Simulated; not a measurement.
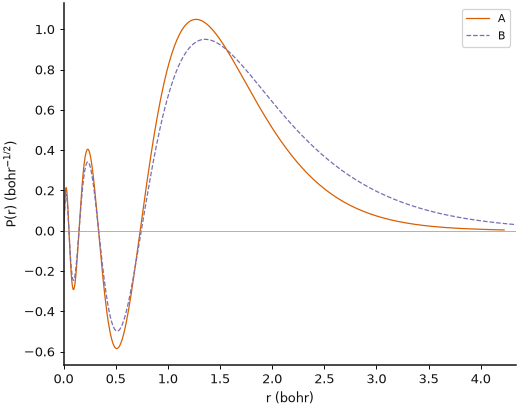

Two charge states of mendelevium were computed: Md⁸⁺ in [Xe] 4f14 5d10 5f8 6s2 6p5 (high spin); Md⁺ in [Rn] 5f12 7s2 (high spin). Computed with the in-house radial solver: scalar-relativistic Kohn-Sham, LDA (Slater exchange, Perdew-Wang correlation), spin-polarised, spherical densities, finite nucleus.

The plot shows P(r) = r R(r) of the 6p down orbital in both runs (large components where relativistic).

### Assign A and B.

A is Md⁸⁺ in [Xe] 4f14 5d10 5f8 6s2 6p5 (high spin) (⟨r⟩ = 1.36 bohr, eigenvalue −132.2 eV); B is Md⁺ in [Rn] 5f12 7s2 (high spin) (⟨r⟩ = 1.55 bohr, eigenvalue −36.7 eV). Fewer electrons screen less, so the orbital shrinks.

Time and hardware: of two timed runs behind this, the shorter took 0.3 s of wall time and the longer 0.33 s, on one thread (processor not recorded).
